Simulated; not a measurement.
## Au5N: geometry relaxation (part 1 of 2)

System: Au5N (slab, 6 atoms in the cell).
Method: DFT PBEsol, scalar-relativistic, plane waves, PAW, no spin polarisation.

The structure derives from an entry of the Crystallography Open Database. The input holds or restrains some coordinates. It belongs to a series of runs on one base structure; here: N put at a bridge Au-Au site. Figures and captions count atoms from 1; the log counts them from 0 in places.

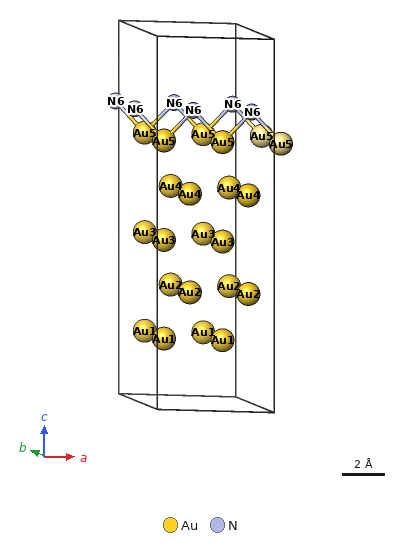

*The input geometry (ball-and-stick view of the 2 × 2 repeat of the cell, with the vacuum cut short, seen slightly off an axis; neighbours outside the cell are drawn fainter; atoms are numbered from 1 in the order of the input).*

### Summary

```csv
quantity,value
outcome,converged under the restraints of the input
electrons treated,100
free energy,−65409.5065 eV
"work function, top face",6.44 eV
"work function, bottom face",5.30 eV
Fermi energy,5.774 eV
gap on the k-point mesh,none (metallic)
final volume,203.20 Å³
work function (upper face),6.44 eV
"largest force (length of the vector) at the end, held atoms and coordinates included",0.150 eV/Å
hardware,"1 thread of Intel Xeon @ 2.50GHz (Skylake/Cascade Lake), 32 GiB of memory available, shared host"
wall time,9.2 min
peak memory,0.73 GiB
```

### Remarks

The program warns: the exchange-correlation potential is rough where the density is thin. Spin–orbit coupling is left out, which matters for Au.

### Input
```yaml
crystal:
  lattice:
    - [2.8651901162, 0.0, 0.0]
    - [-1.4325950581, 2.4813274273, 0.0]
    - [0.0, 0.0, 28.5811560481]
  atoms:
    - { symbol: Au, position: [0.3333333333, 0.6666666667, 0.2973987471] }
    - { symbol: Au, position: [0.6666666667, 0.3333333333, 0.3812053296] }
    - { symbol: Au, position: [0.3333333333, 0.6666666667, 0.4649114325] }
    - { symbol: Au, position: [0.6666666667, 0.3333333333, 0.5486790083] }
    - { symbol: Au, position: [0.3333333333, 0.6666666667, 0.6338170368] }
    - { symbol: "N", position: [-0.1666666667, -0.3333333333, 0.6862991687] }
basis:
  ecutwfc: 420
kpoints:
  mp_grid: { grid: [12, 12, 1] }
hamiltonian:
  xc: pbesol
scf:
  occupations: { method: gaussian, width: 0.1 }
output:
  forces: true
  eigenvalues: true
  write_density: true
  write_potential: true
  elf: true
  volumetric_format: npy
relax:
  adjacent_minimum: "off"
  f_tol: 0.03
  max_steps: 70
  constraints: [{ sites: [0, 1] }]
efield:
  axis: 3
  dipole_correction: true
  ramp_width: 0.04
```

Launch command:
```bash
dft run input.yaml --threads 1 --pin off --max-ram 2560MiB --backend cpu --events-out ev --progress --plain --runs-dir out
```

### The program's output
```
Engine: dft, x86_64-unknown-linux-gnu
Pseudopotentials: kind: paw
Pseudopotential: Au, paw, valence charge 19, recommended cutoff 420 eV (normal), Au.paw
Pseudopotential: N, paw, valence charge 5, recommended cutoff 420 eV (normal), N.paw
Functional definition: PBEsol
  exchange = pbesol_x
  correlation = pbesol_c
Crystal: 6 atoms, lattice volume = 203.197 Å³
Basis set: ecut = 420 eV, 3971 PW (Γ), exchange–correlation on 40×40×384 points (8 copies of the dense FFT grid, shifted against one another)
Bands: 60, of which v1, the nominal top of the filled ones, is band 50 counted from 1 (49 counted from 0)
Symmetry: 2 space group operations
Space group: Cm (ITA 8), of the structure as read, at distance tolerance 5.9e-5 Å
k-points: 43 of 144 (time reversal used)
Non-local potential: Au, projectors of the file, l = 0: 3, l = 1: 2, l = 2: 2, l = 3: 1
Non-local potential: N, projectors of the file, l = 0: 2, l = 1: 2, l = 2: 1
PAW form: soft (Blöchl's): semilocal exchange-correlation on the pseudo side does not see the compensation charge
PAW frozen core: Au, regenerated for the run's functional, and the local potential with it (the file was generated under x = pbe(κ = 0.804, μ = 0.2195149727645171), c = pbe(β = 0.06672455060314922))
PAW frozen core: N, regenerated for the run's functional, and the local potential with it (the file was generated under x = pbe(κ = 0.804, μ = 0.2195149727645171), c = pbe(β = 0.06672455060314922))
PAW one-centre angular grid: Au, 590 points (default); XC on 64 Gauss nodes
PAW one-centre angular grid: N, 110 points (default); XC on 64 Gauss nodes
Initial density: superposition of atomic densities (neutral atoms: chi_scale 0, normalization atom), corrected by the library's trained network
Initial wavefunctions: pseudopotential atomic-orbital guess
Functional: x = pbesol(κ = 0.804, μ = 0.12345679012345678), c = pbesol(β = 0.046)
SCF iter   1: F=—  HF=-65409.049353 eV  |F-HF|=—  |Δ(HF+E_count)|=         —  Δρ=1.23e-2  dr2=2.09e0  ethr=1.77e-3  p=-0.098 e·Å  D=-8.73e-2 V/Å  ΔV_dip=2.49 eV  dr2_dipole=1.41e0  V_vac-E_F(+/−)=7.13/4.64 eV  ⟨swp⟩=9.7  Hψ=12088  notcnv=0  defer=51
efield: sawtooth ramp at fractional position 0.9718 (placed from the atoms, in the widest stretch of the axis that holds none; the zero of the levels goes with the place), width 0.0400; the density the first Hamiltonian is built on has a dipole p = -0.098 e·Å; the dipole correction subtracts the counter field D = -8.73e-2 V/Å, which shifts the + side's vacuum level by +2.49 eV against the − side's; the planar-averaged density in the ramp window peaks in size at 1.8e-5 e/Å³
preconditioner: auto → LDOS  [metal: Δε(μ)=0.007 eV  Ē_g=9.201 eV  σ=0.100 eV  W_gap=0.04  n_scr=22 (ndim 8)  ℏωp=20.2 eV  f_vac=0.513  D(μ)=4.24/eV (n_scr^D=16)  β→1.0]
SCF iter   2: F=—  HF=-65409.002950 eV  |F-HF|=—  |Δ(HF+E_count)|=   4.64e-2  Δρ=4.26e-3  dr2=4.26e-2  ethr=1.77e-3  p=-0.080 e·Å  D=-7.13e-2 V/Å  ΔV_dip=2.04 eV  dr2_dipole=4.75e-4  V_vac-E_F(+/−)=7.38/5.34 eV  ⟨swp⟩=2.0  Hψ=3227  notcnv=0  defer=132
SCF iter   3: F=—  HF=-65409.004388 eV  |F-HF|=—  |Δ(HF+E_count)|=   1.44e-3  Δρ=2.20e-3  dr2=2.29e-2  ethr=4.26e-5  p=-0.087 e·Å  D=-7.73e-2 V/Å  ΔV_dip=2.21 eV  dr2_dipole=7.89e-4  V_vac-E_F(+/−)=7.42/5.21 eV  ⟨swp⟩=3.0  Hψ=5170  notcnv=0  defer=144
SCF iter   4: F=—  HF=-65409.001670 eV  |F-HF|=—  |Δ(HF+E_count)|=   2.72e-3  Δρ=6.83e-4  dr2=1.80e-3  ethr=2.29e-5  p=-0.085 e·Å  D=-7.54e-2 V/Å  ΔV_dip=2.16 eV  dr2_dipole=2.25e-5  V_vac-E_F(+/−)=7.43/5.27 eV  ⟨swp⟩=2.0  Hψ=3887  notcnv=0  defer=144
SCF iter   5: F=—  HF=-65409.002048 eV  |F-HF|=—  |Δ(HF+E_count)|=   3.77e-4  Δρ=3.29e-4  dr2=8.02e-4  ethr=1.80e-6  p=-0.086 e·Å  D=-7.65e-2 V/Å  ΔV_dip=2.19 eV  dr2_dipole=3.29e-4  V_vac-E_F(+/−)=7.45/5.26 eV  ⟨swp⟩=2.6  Hψ=4336  notcnv=0  defer=125
SCF iter   6: F=—  HF=-65409.002008 eV  |F-HF|=—  |Δ(HF+E_count)|=   3.95e-5  Δρ=1.08e-4  dr2=3.98e-5  ethr=8.02e-7  p=-0.086 e·Å  D=-7.66e-2 V/Å  ΔV_dip=2.19 eV  dr2_dipole=1.15e-8  V_vac-E_F(+/−)=7.46/5.27 eV  ⟨swp⟩=1.7  Hψ=2801  notcnv=0  defer=121
SCF iter   7: F=-65409.001997 eV  HF=-65409.002006 eV  |F-HF|=8.97e-6  |Δ(HF+E_count)|=   1.90e-6  Δρ=3.11e-5  dr2=6.83e-6  ethr=2.25e-8  p=-0.086 e·Å  D=-7.67e-2 V/Å  ΔV_dip=2.19 eV  dr2_dipole=3.50e-6  V_vac-E_F(+/−)=7.46/5.27 eV  ⟨swp⟩=25.3  Hψ=31049  notcnv=0
SCF 1 converged in 7 iterations: F = -65409.001997 eV  dr2 = 6.83e-6
  greatest PAW one-centre occupation: 1.001 electrons in one spin orbital (limit 2), on the Au atom at site 4 (counted from 0), in its partial waves of l = 0
relax step   1: F+E_penalty+E_count = -65409.00199725 eV  Δ(F+E_penalty+E_count) = +0.000e0 eV  max|allowed force component| = 5.605e-1 eV/Å  Δτ_max = 0.0000 Å  (7 SCF iters, dr2 threshold 2.25e-5 eV, accepted)
Initial density: handed on by an earlier stage of this run
Initial wavefunctions: those handed on with the density
SCF iter   1: F=—  HF=-65409.103208 eV  |F-HF|=—  |Δ(HF+E_count)|=         —  Δρ=2.02e-2  dr2=4.14e0  ethr=3.10e-3  p=-0.086 e·Å  D=-7.67e-2 V/Å  ΔV_dip=2.19 eV  dr2_dipole=1.70e0  V_vac-E_F(+/−)=7.58/5.39 eV  ⟨swp⟩=4.7  Hψ=6557  notcnv=0  defer=88
efield: sawtooth ramp at fractional position 0.9718 (handed on by an earlier solve), width 0.0400; the density the first Hamiltonian is built on has a dipole p = -0.086 e·Å; the dipole correction subtracts the counter field D = -7.67e-2 V/Å, which shifts the + side's vacuum level by +2.19 eV against the − side's; the planar-averaged density in the ramp window peaks in size at 1.1e-5 e/Å³
preconditioner: auto → LDOS  [metal: Δε(μ)=0.030 eV  Ē_g=9.356 eV  σ=0.100 eV  W_gap=0.17  n_scr=22 (ndim 8)  ℏωp=20.2 eV  f_vac=0.517  D(μ)=3.67/eV (n_scr^D=16)  β→1.0]
SCF iter   2: F=—  HF=-65409.023414 eV  |F-HF|=—  |Δ(HF+E_count)|=   7.98e-2  Δρ=7.70e-3  dr2=1.49e0  ethr=3.10e-3  p=-0.095 e·Å  D=-8.49e-2 V/Å  ΔV_dip=2.43 eV  dr2_dipole=7.64e-1  V_vac-E_F(+/−)=7.61/5.18 eV  ⟨swp⟩=2.0  Hψ=3218  notcnv=0  defer=136
SCF iter   3: F=—  HF=-65409.008212 eV  |F-HF|=—  |Δ(HF+E_count)|=   1.52e-2  Δρ=1.96e-3  dr2=1.76e-2  ethr=1.49e-3  p=-0.090 e·Å  D=-7.98e-2 V/Å  ΔV_dip=2.28 eV  dr2_dipole=3.20e-3  V_vac-E_F(+/−)=7.54/5.26 eV  ⟨swp⟩=2.0  Hψ=2744  notcnv=0  defer=137
SCF iter   4: F=—  HF=-65409.005156 eV  |F-HF|=—  |Δ(HF+E_count)|=   3.06e-3  Δρ=8.70e-4  dr2=2.50e-3  ethr=1.76e-5  p=-0.088 e·Å  D=-7.86e-2 V/Å  ΔV_dip=2.25 eV  dr2_dipole=8.69e-5  V_vac-E_F(+/−)=7.51/5.26 eV  ⟨swp⟩=2.1  Hψ=4006  notcnv=0  defer=137
SCF iter   5: F=—  HF=-65409.005228 eV  |F-HF|=—  |Δ(HF+E_count)|=   7.20e-5  Δρ=3.88e-4  dr2=7.29e-4  ethr=2.50e-6  p=-0.088 e·Å  D=-7.82e-2 V/Å  ΔV_dip=2.24 eV  dr2_dipole=9.87e-5  V_vac-E_F(+/−)=7.49/5.25 eV  ⟨swp⟩=1.9  Hψ=2932  notcnv=0  defer=137
SCF iter   6: F=—  HF=-65409.005253 eV  |F-HF|=—  |Δ(HF+E_count)|=   2.48e-5  Δρ=6.54e-5  dr2=5.45e-5  ethr=7.29e-7  p=-0.087 e·Å  D=-7.79e-2 V/Å  ΔV_dip=2.23 eV  dr2_dipole=2.66e-5  V_vac-E_F(+/−)=7.48/5.25 eV  ⟨swp⟩=2.0  Hψ=3645  notcnv=0  defer=137
SCF iter   7: F=-65409.005249 eV  HF=-65409.005254 eV  |F-HF|=4.52e-6  |Δ(HF+E_count)|=   6.47e-7  Δρ=3.05e-5  dr2=5.49e-6  ethr=1.96e-8  p=-0.088 e·Å  D=-7.80e-2 V/Å  ΔV_dip=2.23 eV  dr2_dipole=1.69e-7  V_vac-E_F(+/−)=7.48/5.25 eV  ⟨swp⟩=24.3  Hψ=27471  notcnv=0
SCF 2 converged in 7 iterations: F = -65409.005249 eV  dr2 = 5.49e-6
[... from here on the iterations of each SCF are left out, up to the last one ...]
  Residual-converged pass: ⟨swp⟩=1.0  Hψ=2754  notcnv=0  max |occ|·‖R‖ = 7.0e-9 eV (tolerance 1.0e-8 eV)  dr2=5.49e-6  dr2_onsite=1.56e-7  max |Δocc| = 2.0e-10
relax step   2: F+E_penalty+E_count = -65409.00524935 eV  Δ(F+E_penalty+E_count) = -3.252e-3 eV  max|allowed force component| = 7.589e-1 eV/Å  Δτ_max = 0.1596 Å  (7 SCF iters, dr2 threshold 1.96e-5 eV, accepted)
efield: sawtooth ramp at fractional position 0.9718 (handed on by an earlier solve), width 0.0400; the density the first Hamiltonian is built on has a dipole p = -0.088 e·Å; the dipole correction subtracts the counter field D = -7.80e-2 V/Å, which shifts the + side's vacuum level by +2.23 eV against the − side's; the planar-averaged density in the ramp window peaks in size at 1.9e-5 e/Å³
preconditioner: auto → LDOS  [metal: Δε(μ)=0.054 eV  Ē_g=9.342 eV  σ=0.100 eV  W_gap=0.28  n_scr=22 (ndim 8)  ℏωp=20.2 eV  f_vac=0.517  D(μ)=4.95/eV (n_scr^D=18)  β→1.0]
SCF 3 converged in 5 iterations: F = -65409.048023 eV  dr2 = 9.44e-6
relax step   3: F+E_penalty+E_count = -65409.04802335 eV  Δ(F+E_penalty+E_count) = -4.277e-2 eV  max|allowed force component| = 2.274e-1 eV/Å  Δτ_max = 0.0600 Å  (5 SCF iters, dr2 threshold 3.60e-5 eV, accepted)
efield: sawtooth ramp at fractional position 0.9718 (handed on by an earlier solve), width 0.0400; the density the first Hamiltonian is built on has a dipole p = -0.087 e·Å; the dipole correction subtracts the counter field D = -7.70e-2 V/Å, which shifts the + side's vacuum level by +2.20 eV against the − side's; the planar-averaged density in the ramp window peaks in size at 1.9e-5 e/Å³
preconditioner: auto → LDOS  [metal: Δε(μ)=0.035 eV  Ē_g=9.356 eV  σ=0.100 eV  W_gap=0.20  n_scr=22 (ndim 8)  ℏωp=20.2 eV  f_vac=0.517  D(μ)=2.44/eV (n_scr^D=12)  β→1.0]
SCF 4 converged in 12 iterations: F = -65409.206191 eV  dr2 = 8.11e-9
relax step   4: F+E_penalty+E_count = -65409.20619120 eV  Δ(F+E_penalty+E_count) = -1.582e-1 eV  max|allowed force component| = 6.404e-1 eV/Å  Δτ_max = 0.1962 Å  (12 SCF iters, dr2 threshold 4.64e-6 eV, accepted)
efield: sawtooth ramp at fractional position 0.9718 (handed on by an earlier solve), width 0.0400; the density the first Hamiltonian is built on has a dipole p = -0.071 e·Å; the dipole correction subtracts the counter field D = -6.31e-2 V/Å, which shifts the + side's vacuum level by +1.80 eV against the − side's; the planar-averaged density in the ramp window peaks in size at 1.2e-5 e/Å³
preconditioner: auto → LDOS  [insulator: Δε(μ)=0.150 eV  Ē_g=9.446 eV  σ=0.100 eV  W_gap=0.55  n_scr=22 (ndim 8)  ℏωp=20.2 eV  f_vac=0.519  D(μ)=1.35/eV (n_scr^D=8)  ε∞_Penn≈5.6  β→1.0]
SCF 5 converged in 9 iterations: F = -65409.403634 eV  dr2 = 7.45e-6
relax step   5: F+E_penalty+E_count = -65409.40363423 eV  Δ(F+E_penalty+E_count) = -1.974e-1 eV  max|allowed force component| = 4.399e-1 eV/Å  Δτ_max = 0.1950 Å  (9 SCF iters, dr2 threshold 3.68e-5 eV, accepted)
efield: sawtooth ramp at fractional position 0.9718 (handed on by an earlier solve), width 0.0400; the density the first Hamiltonian is built on has a dipole p = -0.048 e·Å; the dipole correction subtracts the counter field D = -4.29e-2 V/Å, which shifts the + side's vacuum level by +1.23 eV against the − side's; the planar-averaged density in the ramp window peaks in size at 1.5e-5 e/Å³
preconditioner: auto → LDOS  [metal: Δε(μ)=0.014 eV  Ē_g=9.480 eV  σ=0.100 eV  W_gap=0.08  n_scr=22 (ndim 8)  ℏωp=20.2 eV  f_vac=0.521  D(μ)=3.62/eV (n_scr^D=16)  β→1.0]
SCF 6 converged in 7 iterations: F = -65409.473916 eV  dr2 = 8.42e-6
relax step   6: F+E_penalty+E_count = -65409.47391567 eV  Δ(F+E_penalty+E_count) = -7.028e-2 eV  max|allowed force component| = 2.865e-1 eV/Å  Δτ_max = 0.2000 Å  (7 SCF iters, dr2 threshold 9.13e-5 eV, accepted)
efield: sawtooth ramp at fractional position 0.9718 (handed on by an earlier solve), width 0.0400; the density the first Hamiltonian is built on has a dipole p = -0.046 e·Å; the dipole correction subtracts the counter field D = -4.11e-2 V/Å, which shifts the + side's vacuum level by +1.18 eV against the − side's; the planar-averaged density in the ramp window peaks in size at 1.5e-5 e/Å³
preconditioner: auto → LDOS  [metal: Δε(μ)=0.031 eV  Ē_g=9.568 eV  σ=0.100 eV  W_gap=0.18  n_scr=22 (ndim 8)  ℏωp=20.2 eV  f_vac=0.525  D(μ)=3.52/eV (n_scr^D=16)  β→1.0]
SCF 7 converged in 7 iterations: F = -65409.491665 eV  dr2 = 1.84e-5
relax step   7: F+E_penalty+E_count = -65409.49166485 eV  Δ(F+E_penalty+E_count) = -1.775e-2 eV  max|allowed force component| = 2.628e-1 eV/Å  Δτ_max = 0.1942 Å  (7 SCF iters, dr2 threshold 3.48e-5 eV, accepted)
efield: sawtooth ramp at fractional position 0.9718 (handed on by an earlier solve), width 0.0400; the density the first Hamiltonian is built on has a dipole p = -0.044 e·Å; the dipole correction subtracts the counter field D = -3.89e-2 V/Å, which shifts the + side's vacuum level by +1.11 eV against the − side's; the planar-averaged density in the ramp window peaks in size at 2.0e-5 e/Å³
preconditioner: auto → LDOS  [metal: Δε(μ)=0.074 eV  Ē_g=9.582 eV  σ=0.100 eV  W_gap=0.35  n_scr=22 (ndim 8)  ℏωp=20.2 eV  f_vac=0.525  D(μ)=2.89/eV (n_scr^D=14)  β→1.0]
SCF 8 converged in 6 iterations: F = -65409.504359 eV  dr2 = 1.45e-5
  Residual-converged pass: ⟨swp⟩=1.0  Hψ=2753  notcnv=0  max |occ|·‖R‖ = 7.0e-9 eV (tolerance 1.0e-8 eV)  dr2=1.45e-5  dr2_onsite=4.81e-7  max |Δocc| = 1.4e-10
relax step   8: F+E_penalty+E_count = -65409.50435918 eV  Δ(F+E_penalty+E_count) = -1.269e-2 eV  max|allowed force component| = 1.511e-2 eV/Å  Δτ_max = 0.1221 Å  (6 SCF iters, dr2 threshold 2.93e-5 eV, accepted)
efield: sawtooth ramp at fractional position 0.9718 (handed on by an earlier solve), width 0.0400; the density the first Hamiltonian is built on has a dipole p = -0.045 e·Å; the dipole correction subtracts the counter field D = -3.99e-2 V/Å, which shifts the + side's vacuum level by +1.14 eV against the − side's; the planar-averaged density in the ramp window peaks in size at 2.0e-5 e/Å³
preconditioner: auto → LDOS  [metal: Δε(μ)=0.077 eV  Ē_g=9.581 eV  σ=0.100 eV  W_gap=0.37  n_scr=22 (ndim 8)  ℏωp=20.2 eV  f_vac=0.525  D(μ)=2.84/eV (n_scr^D=14)  β→1.0]
SCF 9 converged in 7 iterations: F = -65409.504372 eV  dr2 = 1.71e-10
relax step   9: F+E_penalty+E_count = -65409.50437222 eV  Δ(F+E_penalty+E_count) = -1.304e-5 eV  max|allowed force component| = 1.760e-2 eV/Å  Δτ_max = 0.0000 Å  (7 SCF iters, accepted)
efield: sawtooth ramp at fractional position 0.9718 (handed on by an earlier solve), width 0.0400; the density the first Hamiltonian is built on has a dipole p = -0.045 e·Å; the dipole correction subtracts the counter field D = -3.99e-2 V/Å, which shifts the + side's vacuum level by +1.14 eV against the − side's; the planar-averaged density in the ramp window peaks in size at 2.0e-5 e/Å³
preconditioner: auto → LDOS  [metal: Δε(μ)=0.077 eV  Ē_g=9.581 eV  σ=0.100 eV  W_gap=0.37  n_scr=22 (ndim 8)  ℏωp=20.2 eV  f_vac=0.525  D(μ)=2.78/eV (n_scr^D=14)  β→1.0]
SCF 10 converged in 8 iterations: F = -65409.505542 eV  dr2 = 8.53e-8
relax step  10: F+E_penalty+E_count = -65409.50554202 eV  Δ(F+E_penalty+E_count) = -1.170e-3 eV  max|allowed force component| = 2.371e-2 eV/Å  Δτ_max = 0.0551 Å  (8 SCF iters, accepted)
SCF iter   1: F=—  HF=-65409.542134 eV  |F-HF|=—  |Δ(HF+E_count)|=         —  Δρ=1.09e-2  dr2=1.07e-1  ethr=1.40e-3  p=-0.045 e·Å  D=-3.97e-2 V/Å  ΔV_dip=1.14 eV  dr2_dipole=8.98e-7  V_vac-E_F(+/−)=6.44/5.30 eV  ⟨swp⟩=4.7  Hψ=6811  notcnv=0  defer=129
efield: sawtooth ramp at fractional position 0.9718 (handed on by an earlier solve), width 0.0400; the density the first Hamiltonian is built on has a dipole p = -0.045 e·Å; the dipole correction subtracts the counter field D = -3.97e-2 V/Å, which shifts the + side's vacuum level by +1.14 eV against the − side's; the planar-averaged density in the ramp window peaks in size at 1.9e-5 e/Å³
preconditioner: auto → LDOS  [metal: Δε(μ)=0.076 eV  Ē_g=9.574 eV  σ=0.100 eV  W_gap=0.37  n_scr=22 (ndim 8)  ℏωp=20.2 eV  f_vac=0.525  D(μ)=2.84/eV (n_scr^D=14)  β→1.0]
SCF iter   2: F=—  HF=-65409.519333 eV  |F-HF|=—  |Δ(HF+E_count)|=   2.28e-2  Δρ=4.19e-3  dr2=3.37e-2  ethr=1.07e-4  p=-0.045 e·Å  D=-4.02e-2 V/Å  ΔV_dip=1.15 eV  dr2_dipole=2.61e-4  V_vac-E_F(+/−)=6.45/5.30 eV  ⟨swp⟩=2.9  Hψ=5388  notcnv=0  defer=143
SCF iter   3: F=—  HF=-65409.506638 eV  |F-HF|=—  |Δ(HF+E_count)|=   1.27e-2  Δρ=7.86e-4  dr2=1.63e-3  ethr=3.37e-5  p=-0.045 e·Å  D=-3.99e-2 V/Å  ΔV_dip=1.14 eV  dr2_dipole=8.14e-7  V_vac-E_F(+/−)=6.44/5.30 eV  ⟨swp⟩=2.9  Hψ=4978  notcnv=0  defer=143
SCF iter   4: F=—  HF=-65409.506244 eV  |F-HF|=—  |Δ(HF+E_count)|=   3.94e-4  Δρ=2.61e-4  dr2=1.98e-4  ethr=1.63e-6  p=-0.045 e·Å  D=-3.99e-2 V/Å  ΔV_dip=1.14 eV  dr2_dipole=1.53e-5  V_vac-E_F(+/−)=6.44/5.30 eV  ⟨swp⟩=2.9  Hψ=5149  notcnv=0  defer=143
SCF iter   5: F=—  HF=-65409.506243 eV  |F-HF|=—  |Δ(HF+E_count)|=   1.42e-6  Δρ=1.33e-4  dr2=1.14e-4  ethr=1.98e-7  p=-0.045 e·Å  D=-3.98e-2 V/Å  ΔV_dip=1.14 eV  dr2_dipole=1.02e-6  V_vac-E_F(+/−)=6.44/5.30 eV  ⟨swp⟩=2.4  Hψ=3970  notcnv=0  defer=143
SCF iter   6: F=—  HF=-65409.506220 eV  |F-HF|=—  |Δ(HF+E_count)|=   2.23e-5  Δρ=8.79e-5  dr2=4.32e-5  ethr=1.14e-7  p=-0.045 e·Å  D=-3.98e-2 V/Å  ΔV_dip=1.14 eV  dr2_dipole=1.74e-6  V_vac-E_F(+/−)=6.44/5.30 eV  ⟨swp⟩=1.8  Hψ=2845  notcnv=0  defer=143
SCF iter   7: F=—  HF=-65409.506520 eV  |F-HF|=—  |Δ(HF+E_count)|=   3.00e-4  Δρ=2.93e-5  dr2=4.22e-6  ethr=4.32e-8  p=-0.045 e·Å  D=-3.99e-2 V/Å  ΔV_dip=1.14 eV  dr2_dipole=3.26e-8  V_vac-E_F(+/−)=6.44/5.30 eV  ⟨swp⟩=2.0  Hψ=3426  notcnv=0  defer=142
SCF iter   8: F=—  HF=-65409.506521 eV  |F-HF|=—  |Δ(HF+E_count)|=   6.13e-7  Δρ=7.74e-6  dr2=1.85e-7  ethr=4.22e-9  p=-0.045 e·Å  D=-3.99e-2 V/Å  ΔV_dip=1.14 eV  dr2_dipole=2.61e-8  V_vac-E_F(+/−)=6.44/5.30 eV  ⟨swp⟩=2.1  Hψ=3689  notcnv=0  defer=142
iter 9 did not close the SCF: its close was put off until two iterations running show no level that it waits for move by more than its bar (scf_convergence_deferred on its scf_iter line)
SCF iter   9: F=-65409.506521 eV  HF=-65409.506521 eV  |F-HF|=5.40e-8  |Δ(HF+E_count)|=   2.35e-7  Δρ=2.69e-6  dr2=1.81e-8  ethr=1.00e-10  p=-0.045 e·Å  D=-3.99e-2 V/Å  ΔV_dip=1.14 eV  dr2_dipole=9.85e-10  V_vac-E_F(+/−)=6.44/5.30 eV  ⟨swp⟩=21.2  Hψ=23253  notcnv=0
iter 10 did not close the SCF: its close was put off until two iterations running show no level that it waits for move by more than its bar (scf_convergence_deferred on its scf_iter line)
SCF iter  10: F=-65409.506521 eV  HF=-65409.506521 eV  |F-HF|=1.39e-8  |Δ(HF+E_count)|=   4.82e-8  Δρ=1.28e-6  dr2=3.85e-9  ethr=1.81e-11  p=-0.045 e·Å  D=-3.99e-2 V/Å  ΔV_dip=1.14 eV  dr2_dipole=5.54e-12  V_vac-E_F(+/−)=6.44/5.30 eV  ⟨swp⟩=10.6  Hψ=19136  notcnv=0
SCF iter  11: F=-65409.506521 eV  HF=-65409.506521 eV  |F-HF|=2.65e-9  |Δ(HF+E_count)|=   1.32e-8  Δρ=5.43e-7  dr2=5.59e-10  ethr=3.85e-12  p=-0.045 e·Å  D=-3.99e-2 V/Å  ΔV_dip=1.14 eV  dr2_dipole=2.78e-11  V_vac-E_F(+/−)=6.44/5.30 eV  ⟨swp⟩=9.4  Hψ=17440  notcnv=0
SCF 11 converged in 11 iterations: F = -65409.506521 eV  dr2 = 5.59e-10
relax step  11: F+E_penalty+E_count = -65409.50652116 eV  Δ(F+E_penalty+E_count) = -9.791e-4 eV  max|allowed force component| = 1.859e-2 eV/Å  Δτ_max = 0.1179 Å  (11 SCF iters, accepted)
```
